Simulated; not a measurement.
**SiC (F-43m): Cl_C, q = +1**

One charge state (+1) of a substitutional impurity in SiC (F-43m), run in a cell of 54 host atoms with 1 C taken out and 1 Cl put in.

Method: plane-wave PAW DFT, r2SCAN; relaxation and single points of a defect supercell at fixed charge in a uniform background.

## Step 1: The starting structure

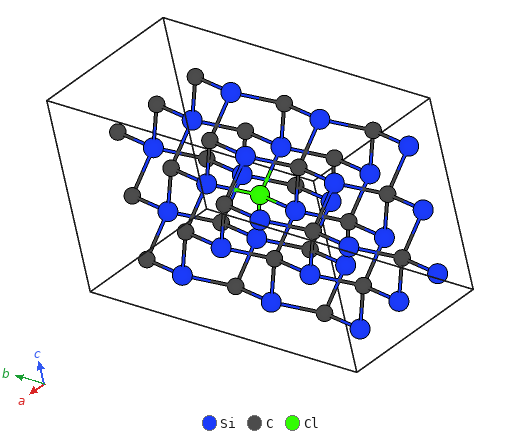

The cell as given, from a free direction (silicon blue, carbon dark grey, chlorine green).

The cell holds 54 atoms: 27 Si, 26 C and 1 Cl. Its edges and angles: a = 9.242 Å, b = 9.242 Å, c = 9.242 Å, α = 60.0°, β = 60.0°, γ = 60.0°. It derives from SiC (space group F-43m). Nearest the centre at fractional (0.417, 0.417, 0.417): Cl28 at 0.00 Å, Si29 at 1.89 Å, Si33 at 1.89 Å, Si45 at 1.89 Å, Si27 at 1.89 Å, C46 at 3.08 Å, C34 at 3.08 Å, C16 at 3.08 Å. The cell carries charge +1.

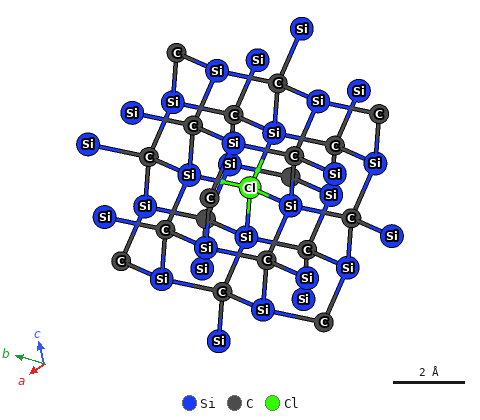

The atoms within 5 Å of the centre.

Screening for the image-charge correction: ε∞ = 7.06, ε0 = 10.43, computed on the host (DFPT, PBEsol, on the r2SCAN cell), and a cell off the functional's own equilibrium shifts the ionic part.

The cell's shortest repeat is 9.2 Å.

## Step 2: Relaxing the atoms, r2SCAN

Each atom starts 0.05 Å or so off its site in a random direction: a symmetric start keeps its symmetry, and would miss off-centre moves and Jahn–Teller distortions. Forces are taken on a 2×2×2 shifted mesh. The cell holds 1 electron fewer than the neutral one, with a uniform background that keeps it neutral on the whole.

qp1.relax/input.yaml reads:

```yaml
crystal:
  lattice:
    - [0.0, 6.53488873, 6.53488873]
    - [6.53488873, 0.0, 6.53488873]
    - [6.53488873, 6.53488873, 0.0]
  atoms:
    - { symbol: Si, position: [0.0, 0.0, 0.0] }
    - { symbol: C, position: [0.08333333, 0.08333333, 0.08333333] }
    - { symbol: Si, position: [0.0, 0.0, 0.33333333] }
    - { symbol: C, position: [0.08333333, 0.08333333, 0.41666667] }
    - { symbol: Si, position: [0.0, 0.0, 0.66666667] }
    - { symbol: C, position: [0.08333333, 0.08333333, 0.75] }
    - { symbol: Si, position: [0.0, 0.33333333, 0.0] }
    - { symbol: C, position: [0.08333333, 0.41666667, 0.08333333] }
    - { symbol: Si, position: [0.0, 0.33333333, 0.33333333] }
    - { symbol: C, position: [0.08333333, 0.41666667, 0.41666667] }
    - { symbol: Si, position: [0.0, 0.33333333, 0.66666667] }
    - { symbol: C, position: [0.08333333, 0.41666667, 0.75] }
    - { symbol: Si, position: [0.0, 0.66666667, 0.0] }
    - { symbol: C, position: [0.08333333, 0.75, 0.08333333] }
    - { symbol: Si, position: [0.0, 0.66666667, 0.33333333] }
    - { symbol: C, position: [0.08333333, 0.75, 0.41666667] }
    - { symbol: Si, position: [0.0, 0.66666667, 0.66666667] }
    - { symbol: C, position: [0.08333333, 0.75, 0.75] }
    - { symbol: Si, position: [0.33333333, 0.0, 0.0] }
    - { symbol: C, position: [0.41666667, 0.08333333, 0.08333333] }
    - { symbol: Si, position: [0.33333333, 0.0, 0.33333333] }
    - { symbol: C, position: [0.41666667, 0.08333333, 0.41666667] }
    - { symbol: Si, position: [0.33333333, 0.0, 0.66666667] }
    - { symbol: C, position: [0.41666667, 0.08333333, 0.75] }
    - { symbol: Si, position: [0.33333333, 0.33333333, 0.0] }
    - { symbol: C, position: [0.41666667, 0.41666667, 0.08333333] }
    - { symbol: Si, position: [0.33333333, 0.33333333, 0.33333333] }
    - { symbol: Cl, position: [0.41666667, 0.41666667, 0.41666667] }
    - { symbol: Si, position: [0.33333333, 0.33333333, 0.66666667] }
    - { symbol: C, position: [0.41666667, 0.41666667, 0.75] }
    - { symbol: Si, position: [0.33333333, 0.66666667, 0.0] }
    - { symbol: C, position: [0.41666667, 0.75, 0.08333333] }
    - { symbol: Si, position: [0.33333333, 0.66666667, 0.33333333] }
    - { symbol: C, position: [0.41666667, 0.75, 0.41666667] }
    - { symbol: Si, position: [0.33333333, 0.66666667, 0.66666667] }
    - { symbol: C, position: [0.41666667, 0.75, 0.75] }
    - { symbol: Si, position: [0.66666667, 0.0, 0.0] }
    - { symbol: C, position: [0.75, 0.08333333, 0.08333333] }
    - { symbol: Si, position: [0.66666667, 0.0, 0.33333333] }
    - { symbol: C, position: [0.75, 0.08333333, 0.41666667] }
    - { symbol: Si, position: [0.66666667, 0.0, 0.66666667] }
    - { symbol: C, position: [0.75, 0.08333333, 0.75] }
    - { symbol: Si, position: [0.66666667, 0.33333333, 0.0] }
    - { symbol: C, position: [0.75, 0.41666667, 0.08333333] }
    - { symbol: Si, position: [0.66666667, 0.33333333, 0.33333333] }
    - { symbol: C, position: [0.75, 0.41666667, 0.41666667] }
    - { symbol: Si, position: [0.66666667, 0.33333333, 0.66666667] }
    - { symbol: C, position: [0.75, 0.41666667, 0.75] }
    - { symbol: Si, position: [0.66666667, 0.66666667, 0.0] }
    - { symbol: C, position: [0.75, 0.75, 0.08333333] }
    - { symbol: Si, position: [0.66666667, 0.66666667, 0.33333333] }
    - { symbol: C, position: [0.75, 0.75, 0.41666667] }
    - { symbol: Si, position: [0.66666667, 0.66666667, 0.66666667] }
    - { symbol: C, position: [0.75, 0.75, 0.75] }
  host:
    repeats: [3, 3, 3]
    atoms:
      - { symbol: Si, position: [0.0, 0.0, 0.0] }
      - { symbol: C, position: [0.25, 0.25, 0.25] }
total_charge: 1
basis:
  ecutwfc: 500
  xc_grid: 2
hamiltonian:
  xc: r2scan
  pseudopotentials: { kind: paw, paw: { folder: soft_1 } }
kpoints:
  mp_grid: { grid: [2, 2, 2], shift: [0.5, 0.5, 0.5] }
scf:
  occupations: { method: fixed }
  max_iter: 100
output:
  forces: true
  charged_corrections:
    epsilon: 7.06
    static_epsilon: 10.43
    defect_position: [0.416667, 0.416667, 0.416667]
relax:
  f_tol: 0.02
  max_steps: 80
  random_displacement: { amplitude: 0.05, seed: 7176 }
checkpoint:
  write: "../qp1.relax.run"
  compress: false
  write_wavefunctions: true
  write_every: 100000
```

Started as:

```console
$ dft run input.yaml --threads 4 --pin off --max-ram 7536MiB --backend cpu --events-out ev --progress --plain --runs-dir out
```

Numbers of over 12 decimals in the logs are rounded to 6 here.

The log of the run:

```text
[... repeated set-up lines and file paths are left out, and long positions are rounded to six places ...]
Engine: dft, x86_64-unknown-linux-gnu
Pseudopotentials: kind: paw
Pseudopotential: Si, paw, valence charge 4, recommended cutoff 500 eV (meta_gga), soft_1/Si.paw
Pseudopotential: C, paw, valence charge 4, recommended cutoff 500 eV (meta_gga), soft_1/C.paw
Pseudopotential: Cl, paw, valence charge 7, recommended cutoff 500 eV (meta_gga), soft_1/Cl.paw
Functional definition: r2SCAN
  parameter k0 = 0.174
  parameter k1 = 0.065
  parameter a1 = 4.9479
  exchange = r2scan_x(k0 = k0, k1 = k1, a1 = a1)
  correlation = r2scan_c
Crystal: 54 atoms, lattice volume = 558.142 Å³
Basis set: ecut = 500 eV, 14163 PW (Γ), exchange–correlation on 144×144×144 points (8 copies of the dense FFT grid, shifted against one another)
Bands: 163, of which v1, the nominal top of the filled ones, is band 109 counted from 1 (108 counted from 0)
Symmetry: 1 space group operations
k-points: 4 of 8 (time reversal used)
Non-local potential: Si, projectors of the file, l = 0: 2, l = 1: 2, l = 2: 1
Non-local potential: C, projectors of the file, l = 0: 2, l = 1: 2, l = 2: 1
Non-local potential: Cl, projectors of the file, l = 0: 2, l = 1: 2, l = 2: 1
PAW form: soft (Blöchl's): semilocal exchange-correlation on the pseudo side does not see the compensation charge
PAW frozen core: Si, regenerated for the run's functional (the file was generated under x = pbe(κ = 0.804, μ = 0.219515), c = pbe(β = 0.066725))
PAW frozen core: C, regenerated for the run's functional (the file was generated under x = pbe(κ = 0.804, μ = 0.219515), c = pbe(β = 0.066725))
PAW frozen core: Cl, regenerated for the run's functional (the file was generated under x = pbe(κ = 0.804, μ = 0.219515), c = pbe(β = 0.066725))
PAW one-centre angular grid: Si, 302 points (default); XC on 160 Gauss nodes
PAW one-centre angular grid: C, 302 points (default); XC on 219 of its mesh's 2255 points in the sphere
PAW one-centre angular grid: Cl, 302 points (default); XC on 160 Gauss nodes
Initial density: superposition of atomic densities (chi_scale 0.1, normalization cell, long waves kept (reshape's long-wave potential 0.23 eV rms))
Initial wavefunctions: pseudopotential atomic-orbital guess
Functional: x = r2scan, c = r2scan; τ floored in thin density (d = 2e-4 eV/Å³)
SCF iter   1: F=—  HF=-24937.165384 eV  |F-HF|=—  |Δ(HF+E_count)|=         —  Δρ=1.39e-1  dr2=1.68e2  dr2_τ=1.43e1  ethr=3.10e-3  ⟨swp⟩=5.0  Hψ=2275  notcnv=0  defer=205
preconditioner: auto → Resta (q_TF=auto, 2.333 Å⁻¹)  ε∞=3.9  [insulator: Δε(μ)=0.097 eV  Ē_g=13.711 eV  n_scr=112 (ndim 8)  ℏωp=23.2 eV  f_vac=0.000  ε∞_Penn≈3.9]
SCF iter   2: F=—  HF=-24895.453744 eV  |F-HF|=—  |Δ(HF+E_count)|=    4.17e1  Δρ=5.00e-2  dr2=1.50e1  dr2_τ=1.77e0  ethr=3.10e-3  ⟨swp⟩=5.8  Hψ=1874  notcnv=0  defer=208
SCF iter   3: F=—  HF=-24895.444590 eV  |F-HF|=—  |Δ(HF+E_count)|=   9.15e-3  Δρ=2.01e-2  dr2=1.63e0  dr2_τ=5.07e-2  ethr=3.10e-3  ⟨swp⟩=5.0  Hψ=1658  notcnv=0  defer=206
SCF iter   4: F=—  HF=-24895.764477 eV  |F-HF|=—  |Δ(HF+E_count)|=   3.20e-1  Δρ=4.44e-3  dr2=3.89e-1  dr2_τ=2.63e-2  ethr=7.46e-4  ⟨swp⟩=5.0  Hψ=1067  notcnv=0  defer=208
SCF iter   5: F=—  HF=-24895.703047 eV  |F-HF|=—  |Δ(HF+E_count)|=   6.14e-2  Δρ=1.25e-3  dr2=1.01e-2  dr2_τ=3.94e-4  ethr=1.78e-4  ⟨swp⟩=5.5  Hψ=935  notcnv=0  defer=208
SCF iter   6: F=—  HF=-24895.704634 eV  |F-HF|=—  |Δ(HF+E_count)|=   1.59e-3  Δρ=2.96e-4  dr2=9.67e-4  dr2_τ=3.97e-5  ethr=4.61e-6  ⟨swp⟩=5.0  Hψ=1040  notcnv=0  defer=208
SCF iter   7: F=—  HF=-24895.704392 eV  |F-HF|=—  |Δ(HF+E_count)|=   2.42e-4  Δρ=8.72e-5  dr2=8.72e-5  dr2_τ=3.54e-6  ethr=4.44e-7  ⟨swp⟩=3.2  Hψ=902  notcnv=0  defer=208
SCF iter   8: F=-24895.704380 eV  HF=-24895.704381 eV  |F-HF|=1.72e-6  |Δ(HF+E_count)|=   1.08e-5  Δρ=2.31e-5  dr2=4.10e-6  dr2_τ=2.27e-7  ethr=4.59e-9  ⟨swp⟩=8.8  Hψ=2946  notcnv=0
SCF 1 converged in 8 iterations: F = -24895.704380 eV  dr2 = 4.10e-6
  greatest PAW one-centre occupation: 0.926 electrons in one spin orbital (limit 2), on the Cl atom at site 27 (counted from 0), in its partial waves of l = 0
relax step   1: F+E_penalty+E_count = -24895.70437952 eV  Δ(F+E_penalty+E_count) = +0.000e0 eV  max|allowed force component| = 6.695e0 eV/Å  Δτ_max = 0.0000 Å  (8 SCF iters, dr2 threshold 1.00e-5 eV, accepted)
[... the SCF cycles and remarks between the steps are left out from here to the last step ...]
relax step   2: F+E_penalty+E_count = -24901.55950620 eV  Δ(F+E_penalty+E_count) = -5.855e0 eV  max|allowed force component| = 3.122e0 eV/Å  Δτ_max = 0.1957 Å  (6 SCF iters, dr2 threshold 1.00e-4 eV, accepted)
relax step   3: F+E_penalty+E_count = -24903.84592289 eV  Δ(F+E_penalty+E_count) = -2.286e0 eV  max|allowed force component| = 4.326e-1 eV/Å  Δτ_max = 0.1980 Å  (6 SCF iters, dr2 threshold 1.00e-4 eV, accepted)
relax step   4: F+E_penalty+E_count = -24903.89925662 eV  Δ(F+E_penalty+E_count) = -5.333e-2 eV  max|allowed force component| = 6.896e-2 eV/Å  Δτ_max = 0.0322 Å  (5 SCF iters, dr2 threshold 1.17e-5 eV, accepted)
relax step   5: F+E_penalty+E_count = -24903.90085460 eV  Δ(F+E_penalty+E_count) = -1.598e-3 eV  max|allowed force component| = 4.982e-2 eV/Å  Δτ_max = 0.0059 Å  (5 SCF iters, accepted)
relax step   6: F+E_penalty+E_count = -24903.90128090 eV  Δ(F+E_penalty+E_count) = -4.263e-4 eV  max|allowed force component| = 2.911e-2 eV/Å  Δτ_max = 0.0035 Å  (5 SCF iters, accepted)
relax step   7: F+E_penalty+E_count = -24903.90126043 eV  Δ(F+E_penalty+E_count) = +2.047e-5 eV  max|allowed force component| = 4.572e-2 eV/Å  Δτ_max = 0.0120 Å  (6 SCF iters, rejected (line search))
SCF iter   1: F=—  HF=-24903.901916 eV  |F-HF|=—  |Δ(HF+E_count)|=         —  Δρ=2.83e-4  dr2=6.53e-4  dr2_τ=5.12e-4  ethr=3.30e-6  ⟨swp⟩=5.0  Hψ=1308  notcnv=0  defer=208
SCF iter   2: F=—  HF=-24903.901948 eV  |F-HF|=—  |Δ(HF+E_count)|=   3.23e-5  Δρ=1.53e-4  dr2=1.43e-4  dr2_τ=1.14e-6  ethr=2.99e-7  ⟨swp⟩=2.0  Hψ=961  notcnv=0  defer=208
SCF iter   3: F=—  HF=-24903.901922 eV  |F-HF|=—  |Δ(HF+E_count)|=   2.64e-5  Δρ=3.50e-5  dr2=1.10e-5  dr2_τ=3.65e-7  ethr=6.56e-8  ⟨swp⟩=2.0  Hψ=790  notcnv=0  defer=201
SCF iter   4: F=—  HF=-24903.901712 eV  |F-HF|=—  |Δ(HF+E_count)|=   2.10e-4  Δρ=1.33e-5  dr2=9.48e-7  dr2_τ=1.65e-8  ethr=5.04e-9  ⟨swp⟩=2.8  Hψ=871  notcnv=0  defer=191
SCF iter   5: F=-24903.901712 eV  HF=-24903.901712 eV  |F-HF|=1.14e-9  |Δ(HF+E_count)|=   7.60e-7  Δρ=3.23e-6  dr2=7.84e-8  dr2_τ=7.16e-9  ethr=4.59e-11  ⟨swp⟩=4.0  Hψ=2701  notcnv=0
SCF 8 converged in 5 iterations: F = -24903.901712 eV  dr2 = 7.84e-8
relax step   8: F+E_penalty+E_count = -24903.90171248 eV  Δ(F+E_penalty+E_count) = -4.316e-4 eV  max|allowed force component| = 1.563e-2 eV/Å  Δτ_max = 0.0059 Å  (5 SCF iters, accepted)
NSCF: frozen V_eff on 4 k-points
the band table was solved once a step of the walk had ended and its energy, with any forces and stress, was formed, with the checks that follow a solve (3931 applications of the Hamiltonian). They found nothing against the state; [...]
iter 1 solved again at ethr=3.60e-11 eV; its pass at ethr=3.10e-3 eV (dr2=7.85e-8 eV) is discarded
SCF iter   1: F=—  HF=-24903.901712 eV  |F-HF|=—  |Δ(HF+E_count)|=         —  Δρ=3.23e-6  dr2=7.84e-8  dr2_τ=7.17e-9  ethr=3.60e-11  ⟨swp⟩=1.0  Hψ=1820  notcnv=0
SCF iter   2: F=-24903.901713 eV  HF=-24903.901712 eV  |F-HF|=1.61e-8  |Δ(HF+E_count)|=   1.46e-8  Δρ=1.70e-6  dr2=1.70e-8  dr2_τ=5.19e-10  ethr=3.60e-11  ⟨swp⟩=4.0  Hψ=1790  notcnv=0
SCF 9 converged in 2 iterations: F = -24903.901713 eV  dr2 = 1.70e-8
NSCF: frozen V_eff on 4 k-points
the band table was solved once a step of the walk had ended and its energy, with any forces and stress, was formed, with the checks that follow a solve (2492 applications of the Hamiltonian). They found nothing against the state; [...]
SCF converged after 2 iterations
Free energy (F): -24903.901713 eV
Harris-Foulkes:  -24903.901712 eV  (|F-HF|=1.61e-8)
Internal energy: -24903.901713 eV  (E = F + TS)
E sigma→0 (E₀):  -24903.901713 eV
Fermi energy:    11.503694 eV
--- Per-component energies (eV) ---
  E_band       = 704.328213
  E_kinetic    = 3679.675549
  E_local      = -2608.799387  (includes V_loc(G=0)·N_el)
  E_nonlocal   = 1196.316845
  E_hartree    = 886.530961
  E_xc         = -2791.444786
  E_vxc        = -3239.296974  (∫ρ·V_xc dr)
  E_paw        = -17303.524123  (= ΣΔE_a)
  E_vpaw       = -247.853392  (= ΣTr[D̂ρ^β])
  E_aug_tail   = 0.000412  (compensation charges beyond the density's cutoff)
  E_vtau       = 151.223249  (kinetic-family band-sum trace: ∫τ·v_τ [+ j·A + Jᵃ·Aᵃ] dr)
  E_ewald      = -7959.812962
  E_core_change = -2.844221  (= ΣΔE_core)
  E_smearing   = -0.000000  (= −TS)
  E_closure    = 0.000000  (closes the sum)
  E_deformation_potential = 18.252681  (in the stress; not in F)
  Σ components = -24903.901713   (vs F -24903.901713, Δ=0.00e0)
--- Forces (eV/Å), atoms counted from 1 ---
  atom   1  Si     0.00179906    -0.00210330     0.00008483
  atom   2  C      0.00006606     0.00264327     0.00032372
  [... 9 atoms left out ...]
  atom  12  C     -0.00069116     0.00205512     0.00039062
  [... 3 atoms left out ...]
  atom  16  C     -0.00142047     0.00350513     0.00599359
  [... 10 atoms left out ...]
  atom  27  Si    -0.00716450    -0.00899084    -0.00860796
  atom  28  Cl     0.00217639     0.00001435     0.00158966
  atom  29  Si     0.00274239    -0.00096797     0.00222497
  atom  30  C     -0.00080337    -0.00020464    -0.00067737
  [... 2 atoms left out ...]
  atom  33  Si    -0.01315582     0.01334170    -0.01564830
  atom  34  C      0.00021684    -0.00766417     0.00105147
  [... 10 atoms left out ...]
  atom  45  Si    -0.00284916     0.00190964     0.00858805
  atom  46  C      0.00039177     0.00020755    -0.00102475
  [... 8 atoms left out ...]
  max |Σ_I F_I| component: 3.35e-3 eV/Å
--- Charged-cell corrections in eV (Makov–Payne, q = +1.000 e, ε = 10.430) ---
  F (periodic)     = -24903.901713  (uncorrected; the corrections below are reported, never added to it)
  E_corr1          = +0.242156  (monopole, q²α_M/2εL)
  F Makov-Payne    = -24903.659556  (F + E_corr1; no measured alignment; for a localised charge, not one spread in a band: unchecked)
  no potential alignment in this run, which stands beside a crystal: run the host's input off dft write-host-input, and read the two finished runs by dft place-levels (neither reads a slab, a wire or a sheet, whose cell leaves a vacuum)
--- Band table (eV) ---
  k-point 0: bands = ["-9.8610", "-6.4346", "-5.4545", "-4.9311", [... 155 left out ...] "17.9781", "18.3898", "18.4803", "18.4808"]
  k-point 1: bands = ["-9.8590", "-6.1536", "-5.7696", "-5.3892", [... 155 left out ...] "18.1198", "18.1745", "18.2096", "18.3579"]
  [... further k-points left out ...]
--- Relaxed structure (8 steps of the walk, 7 accepted, 0 SCFs on fresh bases) ---
  F+E_penalty+E_count = -24903.90171248 eV   max|allowed force component| = 1.563e-2 eV/Å
  atoms:
    - { symbol: Si, position: [-0.000310, -7.42199645086756e-5, 0.000181] }
    - { symbol: C, position: [0.082916, 0.083279, 0.083438] }
    [... 9 atoms left out ...]
    - { symbol: C, position: [0.080183, 0.418220, 0.751053] }
    [... 3 atoms left out ...]
    - { symbol: C, position: [0.080046, 0.750824, 0.418534] }
    [... 10 atoms left out ...]
    - { symbol: Si, position: [0.315355, 0.315549, 0.315835] }
    - { symbol: Cl, position: [0.416556, 0.417141, 0.417134] }
    - { symbol: Si, position: [0.315362, 0.315561, 0.720502] }
    - { symbol: C, position: [0.418006, 0.418289, 0.751020] }
    [... 2 atoms left out ...]
    - { symbol: Si, position: [0.315005, 0.721331, 0.315493] }
    - { symbol: C, position: [0.418108, 0.750755, 0.418618] }
    [... 10 atoms left out ...]
    - { symbol: Si, position: [0.719702, 0.315656, 0.315973] }
    - { symbol: C, position: [0.750524, 0.418271, 0.418487] }
    [... 8 atoms left out ...]
```

Elapsed: 70 s, on 4 threads of Intel Xeon 6975P-C (Granite Rapids), shared host; peak memory 2.9 GiB.

Relaxation path:

```tsv
step	energy less that of the first step (eV)	largest force component (eV/Å)
1	0.0000	6.6949
2	-5.8551	3.1219
3	-8.1415	0.4326
4	-8.1949	0.0690
5	-8.1965	0.0498
6	-8.1969	0.0291
7	-8.1969	0.0457
8	-8.1973	0.0156
```

Relaxation step 7 was tried and not accepted.

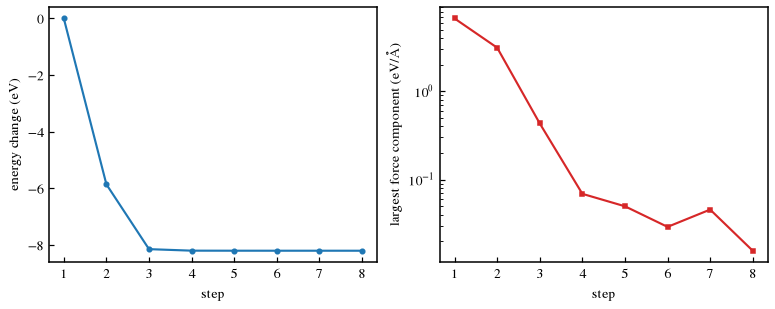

Energy and largest force along the relaxation.

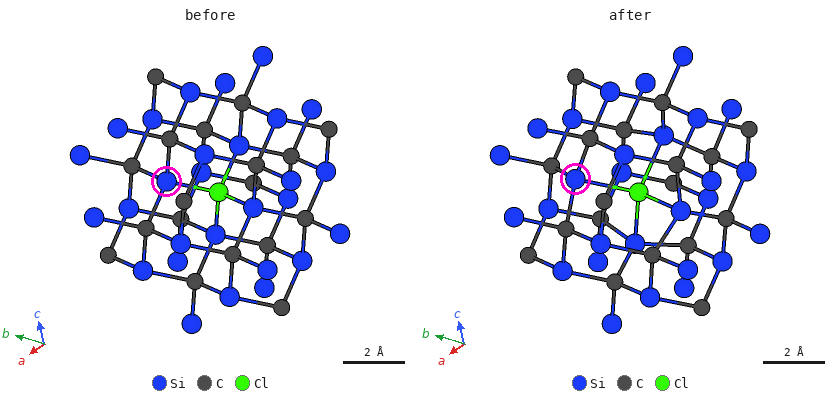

Before and after: the atoms that start within 5 Å of the centre. Si33, which moves most, is ringed if it is among them.

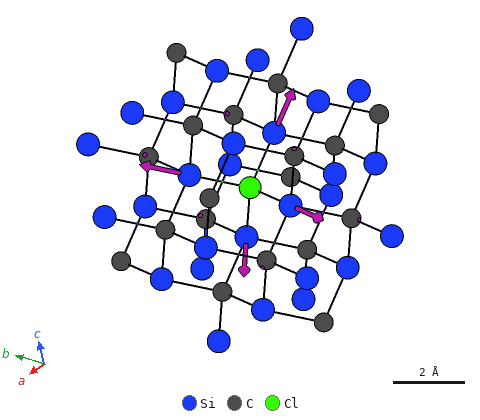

Displacements in the relaxation from the typed sites near the centre, exaggerated, the mean shift taken out; the longest in the cell stands for 0.41 Å.

The atoms that moved most (Å, from the sites as typed, ahead of the random displacement, the mean shift of all atoms taken out):

```tsv
atom	dx	dy	dz	length
Si33	0.236	-0.239	0.237	0.411
Si27	-0.235	-0.234	-0.235	0.406
Si29	0.231	0.232	-0.235	0.403
Si45	-0.233	0.231	0.230	0.401
C34	0.013	0.020	0.013	0.027
C22	-0.014	0.017	-0.014	0.026
C30	0.013	0.013	0.018	0.026
C46	0.018	0.013	0.013	0.026
```

The largest force component ends at 0.0156 eV/Å, within the tolerance of 0.02 eV/Å. The energy fell by 8.20 eV, counted from the randomly displaced start.

Neighbours of Cl28 at the end:

```tsv
atom	distance (Å)
Si45	2.287
Si29	2.289
Si27	2.295
Si33	2.295
C16	3.097
C32	3.097
C34	3.097
C12	3.097
C30	3.098
C44	3.098
C46	3.098
C24	3.099
C40	3.099
C10	3.101
C26	3.101
C22	3.103
```

(Continued in part 2 of 2.)

[Logs are printed without paths, hosts, clocks, repeated set-up lines and the standing remarks that a program may print on its own settings, such as how far it seeks lower states.]

[Hosts, paths, dates, database ids (printed as entryN), source tags and the programs' standing remarks are cut or masked in the printed files.]

[A defect's name tells the site on which it was built; relaxed atoms can leave that site.]

[For some hosts the program warned that the k-mesh of the response run may be too coarse for force constants and the static dielectric constant; such warnings are not shown here.]
